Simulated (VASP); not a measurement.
# Band structure of CdTe, by element

CdTe in the cubic space group F4̄3m, a = 6.480 Å. An HSE06 calculation by VASP (a plane-wave cutoff of 350 eV and 4 × 4 × 4 k-points). The size of the dots shows how much of each state lies on each element, as shares of the weight projected on atoms.

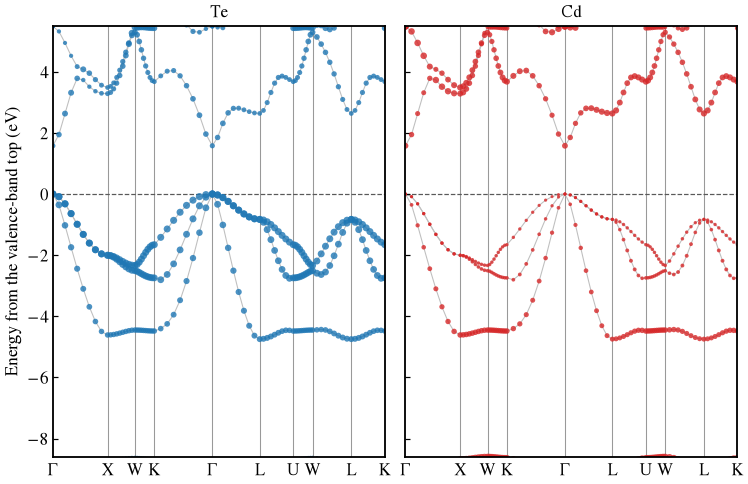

At the valence-band top, at Γ, 84 % of the weight lies on Te and 16 % on Cd. At the conduction-band bottom, at Γ, 56 % of the weight lies on Cd and 44 % on Te. Both band edges lie at Γ on this path. The smallest gap on the path, 1.58 eV, is a vertical one to within 0.01 eV. No spin–orbit coupling is included, which for Te changes the bands noticeably.

Cost of the run (VASP, SCF and bands, HSE06, CdTe, 2 atoms, k-mesh 4×4×4, cutoff 350 eV): 3.9 min of wall time on 4 MPI ranks of Intel Xeon Platinum 8259CL at 2.50GHz (Skylake/Cascade Lake), shared host.
